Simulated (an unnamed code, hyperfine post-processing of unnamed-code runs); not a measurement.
# Reading the 7Li spectrum of LiFePO4

Calculated values: DFT, PBEsol+U, plane-wave PAW, default files (PAW set soft_2), collinear spin, scalar-relativistic (unnamed code), contact and point-dipole shifts scaled to 320 K with Θ = 0 K (a pure Curie law); spin-only moments, above the ordering temperature.

```xyz
28
Lattice="10.3244 0.0000 0.0000 0.0000 6.0064 0.0000 0.0000 0.0000 4.6901" Properties=species:S:1:pos:R:3 pbc="T T T"
Fe    7.4188    4.5048    0.1231
Fe    8.0678    1.5016    2.4681
Fe    2.2566    4.5048    2.2220
Fe    2.9056    1.5016    4.5670
P     9.3524    4.5048    2.7258
P     6.1342    1.5016    0.3807
P     4.1902    4.5048    4.3094
P     0.9720    1.5016    1.9643
O     1.7117    2.7297    1.3313
O     3.4505    3.2767    3.6763
O     6.8739    0.2735    1.0138
O     8.6127    5.7329    3.3588
O     8.6127    3.2767    3.3588
O     6.8739    2.7297    1.0138
O     3.4505    5.7329    3.6763
O     1.7117    0.2735    1.3313
O     5.6188    4.5048    3.7092
O     9.8678    1.5016    1.3642
O     0.4566    4.5048    3.3259
O     4.7056    1.5016    0.9809
O     9.3385    4.5048    1.1941
O     6.1481    1.5016    3.5391
O     4.1763    4.5048    1.1510
O     0.9859    1.5016    3.4960
Li    0.0000    3.0032    0.0000
Li    5.1622    3.0032    2.3451
Li    5.1622    0.0000    2.3451
Li    0.0000    0.0000    0.0000
```

7Li MAS at 4.7 T (77.8 MHz), 60 kHz, 320 K; contact and dipolar shift alone, no orbital or quadrupolar part; lines under 1.5 % of the strongest are left out. NMR lines, with heights relative to the strongest:

```
position (ppm)  intensity
       -1498.1        1.7
        -726.7         23
          44.8        100
         816.2         15
        1587.7        5.3
```

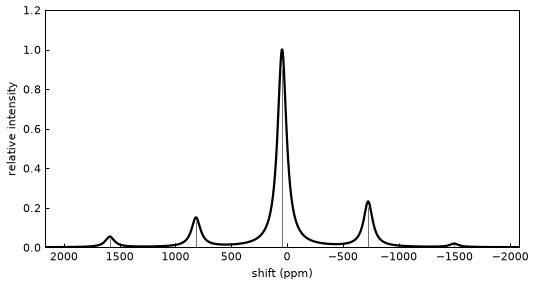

The NMR spectrum, broadened with Lorentzians of width 96 ppm; bars mark the lines.

**Question.** Which lines are isotropic ones rather than spinning sidebands, and which Li atoms give them?

Sidebands are spaced by 771 ppm (the spinning rate over the resonance of 77.8 MHz). An isotropic line need not be the tallest: it is the area-weighted centre of its own family of sidebands, and the one that stays put when the rate is changed. Isotropic shifts: 45 ppm for atom 25 and the 3 atoms equivalent to it (6 Fe through links of 95 to 97° (4), 111° (2) and 122° (2)), reduced anisotropy 1209 ppm.

Measured cost: 75 s on 4 threads of Arm Neoverse V1, shared host (unnamed code, SCF and fields at the nuclei, PBEsol+U, spin-polarised, LiFePO4, 28 atoms, k-mesh 2×4×5, cutoff 420 eV).

[Logs are printed without paths, hosts, clocks, repeated set-up lines and the standing remarks that a program may print on its own settings, such as how far it seeks lower states.]

[Hosts, paths, dates, database ids (printed as entryN), source tags and the programs' standing remarks are cut or masked in the printed files.]
